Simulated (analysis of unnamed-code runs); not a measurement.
# Levels of V_S in a monolayer of PtS₂

An S vacancy (V_S) in a single layer of PtS₂, cut from the P3̄m1 crystal, in a cell of 48 atoms before the defect (LDA). Dots mark filled levels, two electrons each. Some lines hold two levels or more.

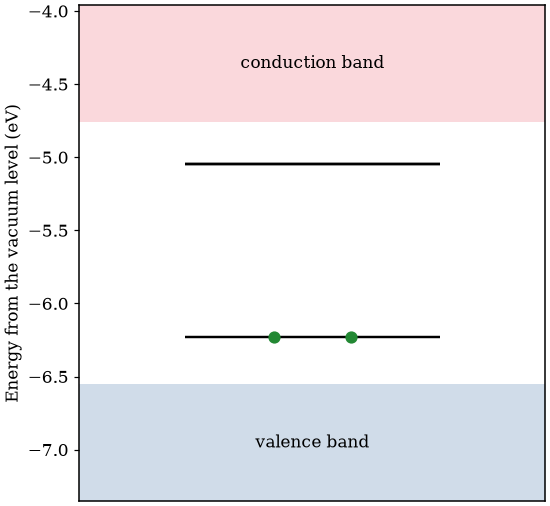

The host's gap runs from 6.55 to 4.76 eV below the vacuum, so it is 1.79 eV wide. Gaps by LDA fall short of measured ones as a rule, and spin–orbit coupling, left out here, shifts the band edges too. More than 0.15 eV from its edges the defect has one filled level, 0.32 eV above the valence edge, and two empty ones, 1.51 eV and 1.51 eV above the valence edge. The neutral defect costs 1.47 eV under Pt-rich and 2.08 eV under S-rich conditions. The layer was cut from the bulk crystal; whether it can stand alone isn't tested. These are one-particle levels of the neutral defect at the zone centre; they show where charge could go, not at which Fermi level the charge changes.

Values given without a source come from calculations.

Measured cost of this study's runs, whether or not they are used above (cutoff 420 eV), all on 1 × NVIDIA GB200 (shared by up to 2 runs) with 32 threads of Arm Neoverse V2, shared host:

| run | level | formula | atoms | k-mesh | wall time |
| --- | --- | --- | --- | --- | --- |
| cell relaxation | LDA | PtS2 | 3 | 11×11×1 | 3.8 s |
| SCF | LDA | PtS2 | 48 | 2×2×1 | 1.9 s |
| relaxation of atoms | LDA | PtS2 | 48 | 2×2×1 | 6.2 s |
| SCF and bands | LDA | PtS2 | 3 | 8×8×1 | 3.5 s |
| relaxation of atoms | LDA | Pt16S31 | 47 | 2×2×1 | 5.8 s |
| relaxation of atoms | LDA, spin-polarised | Pt16S31 | 47 | 2×2×1 | 22 s |
| SCF | LDA | Pt16S31 | 47 | 2×2×1 | 10 s |
| SCF and DOS | LDA, spin-polarised | Pt16S31 | 47 | 2×2×1 | 26 s |
